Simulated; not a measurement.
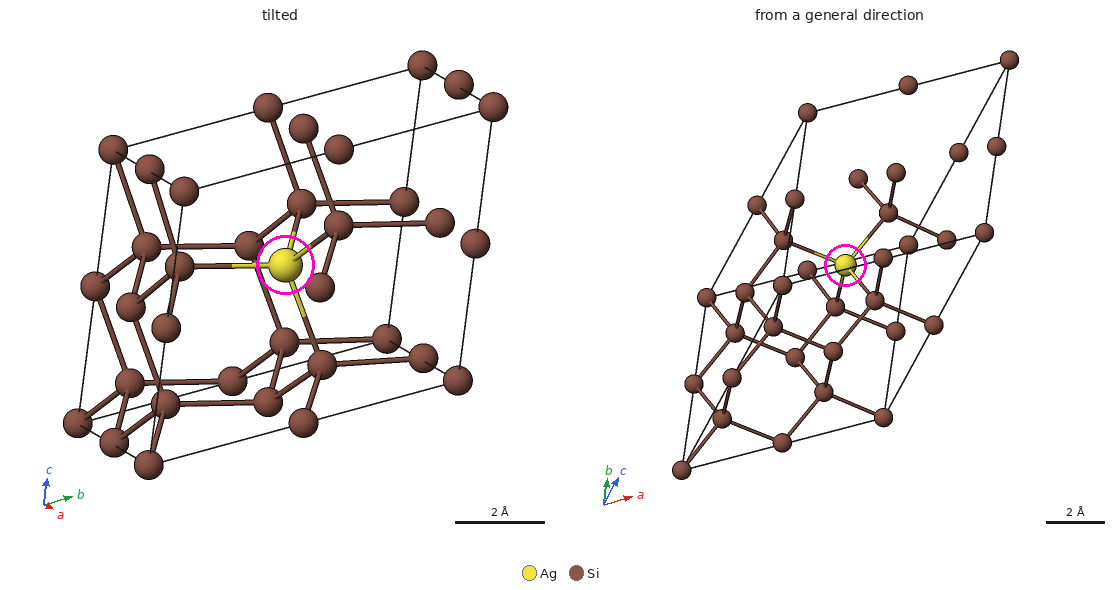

Ball-and-stick model, viewed slightly off an axis and from a general direction. Thin lines show the supercell, with boundary atoms drawn in all their periodic places. The host is Si, in a cell of 16 sites, and the cell is neutral. A ring marks the defect's site.

### What defect is present?

Silver on a silicon site (a substitutional impurity). It is bonded to four Si in a tetrahedral arrangement at about 2.4 Å.

All computed values are from the program, DFT PBE, scalar-relativistic, plane waves, PAW. Settings: a basis cut at 420 eV, a 2×2×2 k-point grid, Gaussian smearing of 0.01 eV, collinear spins.

### Does the calculation give a net moment?

Yes, a net moment of 0.2 μB per cell in this solution, though bands are partly filled on the k-mesh, so it needn't be a moment of the defect.

The atoms were relaxed in the host's cell with the program, DFT PBE, scalar-relativistic, plane waves, PAW.

Run time: the PBE relaxation behind this (16 atoms in its input) took 68 s of wall time on 4 threads of AMD EPYC (Zen 3), with a peak memory of 1 GiB. The machine was shared with other jobs. The program was a development build.
